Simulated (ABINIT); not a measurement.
# Infrared lines of KBr

KBr in the cubic space group Fm3̄m, a = 6.370 Å. The modes were computed with LDA in ABINIT (a plane-wave cutoff of 871 eV and 4 × 4 × 4 k-points), at the computed lattice constants. Each line is drawn with a width of 4 cm⁻¹, chosen for the plot; the lines are those of transverse modes, and the longitudinal ones of polar modes lie higher.

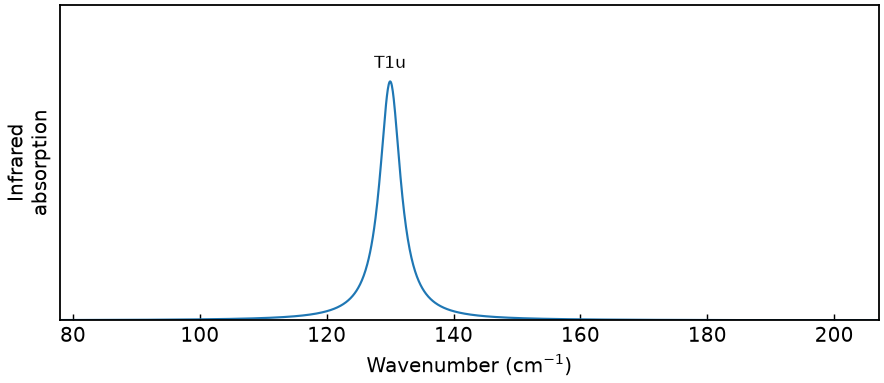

With two atoms in the primitive cell there are 3 optical modes. The two transverse ones lie at 130.0 cm⁻¹; the longitudinal one is lifted by its electric field. The crystal has a centre of inversion, so no mode shows in both spectra. The vibrations raise the dielectric constant from 2.76 (electrons alone) to 4.84. By the Lyddane–Sachs–Teller relation the longitudinal partner of the single infrared mode then lies at 172 cm⁻¹.

Measured cost of this study's runs, whether or not they are used above (ABINIT, LDA, KBr, 2 atoms, k-mesh 4×4×4, cutoff 32 Ha), on shared hosts:

| run | hardware | wall time |
| --- | --- | --- |
| single point | 4 MPI ranks of Intel Xeon at 2.70GHz | 7.7 s |
| zone-centre linear response | 4 MPI ranks of Intel Xeon at 2.70GHz | 7.1 min |
| zone-centre analysis | 1 thread of Intel Xeon at 2.70GHz | 1.4 s |

Each time is that of one step. Some steps read the files of earlier runs, which need not all be listed here.
